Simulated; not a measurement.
The input:

```
crystal:
  lattice:
    - [-2.8989875597, 2.8989875597, 4.7990151869]
    - [2.8989875597, -2.8989875597, 4.7990151869]
    - [2.8989875597, 2.8989875597, -4.7990151869]
  atoms:
    - { symbol: Ge, position: [0.75, 0.25, 0.5] }
    - { symbol: Ge, position: [0.0, 0.0, 0.0] }
    - { symbol: Se, position: [0.6249168797, 0.625, 0.4999168797] }
    - { symbol: Se, position: [0.375, 0.8749168797, -8.31203e-05] }
    - { symbol: Se, position: [0.875, 0.3750831203, 1.0000831203] }
    - { symbol: Se, position: [0.1250831203, 0.125, 0.5000831203] }
kpoints:
  mp_grid: { grid: [8, 8, 8] }
  band_path:
    path:
      - [0.0, 0.0, 0.0]
      - [0.0, 0.0, 0.5]
      - [0.25, 0.25, 0.25]
      - [0.0, 0.5, 0.0]
      - [0.5, 0.5, -0.5]
      - [0.341228065, 0.658771935, -0.341228065]
      - [-0.341228065, 0.341228065, 0.341228065]
      - [-0.1824561301, 0.1824561301, 0.5]
      - [0.5, 0.5, -0.1824561301]
    npoints: 1
hamiltonian:
  xc: pbesol
scf:
  occupations: { method: fermi_dirac, width: 0.03 }
  n_extra_bands: 5
output:
  forces: true
  stress: true
  eigenvalues: true
```

Run as:
```bash
dft run input.yaml --threads 2 --pin off --max-ram 29491MiB --backend cpu --events-out ev --progress --plain --runs-dir out
```

What will the density of states look like?

There is a gap; over the k points computed it is 1.35 eV (indirect; the smallest direct gap is 1.62 eV). The upper group of valence states starts about 4.7 eV under the valence-band top, with a gap beneath it; it holds about 20 electrons a cell.

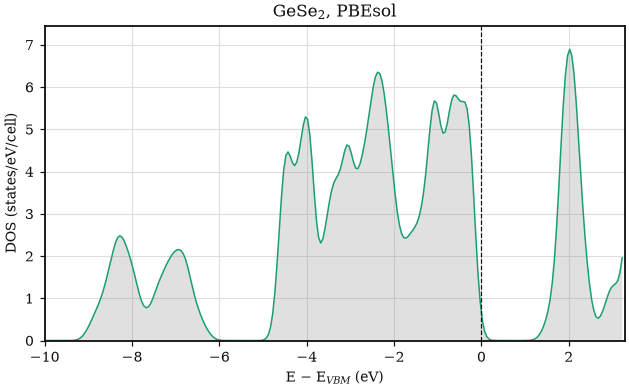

Density of states. Energies are counted from the top of the valence band. The curve is built from the levels of the k mesh with Gaussians 0.3 eV wide, which also blur the band edges.

Cost: the PBEsol single point behind this (6 atoms in its input) needed 17 s of wall time on 2 threads of AMD EPYC 7R13 (Zen 3), with a peak memory of 0.79 GiB. The host was shared, and the program was a development build.
